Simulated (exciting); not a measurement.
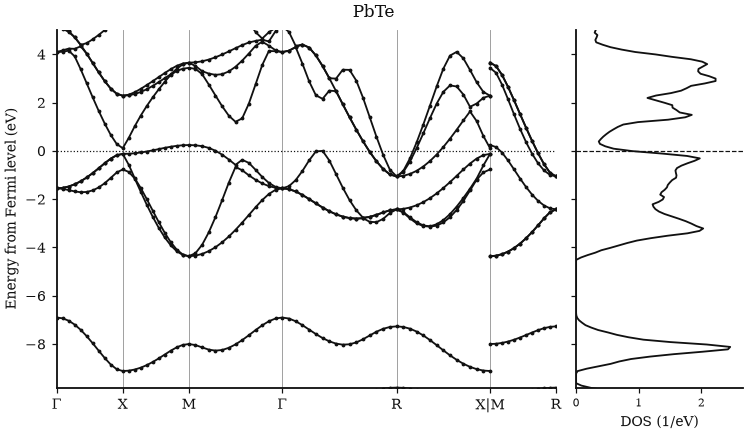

Band structure and density of states. Energies are counted from the Fermi level.

Question: What lattice type does the k path imply?

Answer: A simple cubic lattice: the path Γ–X–M–Γ–R–X|M–R runs through the special points of its Brillouin zone.

The material is CsCl-type PbTe, space group Pm-3m (No. 221), 2 atoms in the cell; cubic a = 4.002 Å.

Computed with exciting: LDA, all-electron LAPW+lo, shipped species files, valence relativity iora*, no spin polarisation, no spin-orbit coupling, 7×7×7 k mesh, Fermi-Dirac smearing of 0.05 eV.

Question: Metal, semiconductor or insulator?

Answer: A metal: bands cross the Fermi level along this path.

Question: What is the density of states at the Fermi level?

Answer: The density of states is about 0.91 per eV and cell at the Fermi level (mean within 0.1 eV) and changes fast nearby: within 0.3 eV it runs from 0.38 to 2 per eV and cell.

Question: Which levels at M lie nearest to the Fermi level?

Answer: At M the nearest levels lie 4.36 eV below and 0.24 eV above the Fermi level.

Spin-orbit coupling is left out, which matters for Pb and Te. The usual form of PbTe is rocksalt. Bands are joined in order of energy, so crossings between the computed points show as kinks or gaps.

Run time: the LDA band structure behind this (2 atoms in its input) took 2.3 min (wall time) on one thread of Arm Neoverse V1. Command: `OMP_NUM_THREADS=1 exciting_smp`. The host was shared with other jobs, which can slow a run.
